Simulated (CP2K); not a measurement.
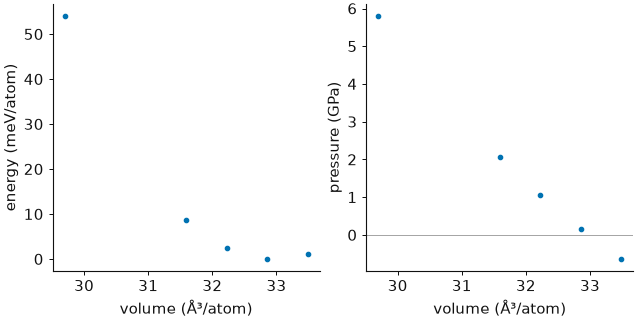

The figure shows the energy and pressure against volume for SbPb, space group Fm-3m (No. 225).

The given structure:
```
Pb Sb
1.0
     4.47067    0.00000    0.00000
     2.23534    3.87172    0.00000
     2.23534    1.29057    3.65029
Pb Sb
1 1
Direct
  0.00000 0.00000 0.00000
  0.50000 0.50000 0.50000
```

Computed with CP2K 2026.2: DFT in Gaussian orbitals with a plane-wave density, no spin polarisation; energies at scaled volumes of the given cell, shape and fractions fixed, counted from the fit's minimum, third-order Birch-Murnaghan fit. Level: PBE.

| setting | value |
| --- | --- |
| k mesh | 7×7×7 |
| occupations | Fermi–Dirac |
| smearing width | 0.05 eV |
| potentials | GTH PBE with UZH TZVP basis |
| density cutoff | 6123 eV |
| program settings | ngrids 5, basis sets Pb TZVP-MOLOPT-PBE-GTH-q4, basis sets Sb TZVP-MOLOPT-PBE-GTH-q5, cutoff ry 450 Ry, rel cutoff ry 60 Ry |

The points at volume 30.33 Å³/atom and 30.96 Å³/atom are left out of the plot. What values does the calculation give there?

```tsv
volume (Å³/atom)	energy (meV/atom)	pressure (GPa)
30.33	33.90	4.43
30.96	18.94	3.19
```

Caveats: spin-orbit coupling left out, heavy elements.

The PBE equation of state behind this (2 atoms in its input) took 96 s of wall time on one thread of Arm Neoverse V1. The host was shared, so the time is rough.
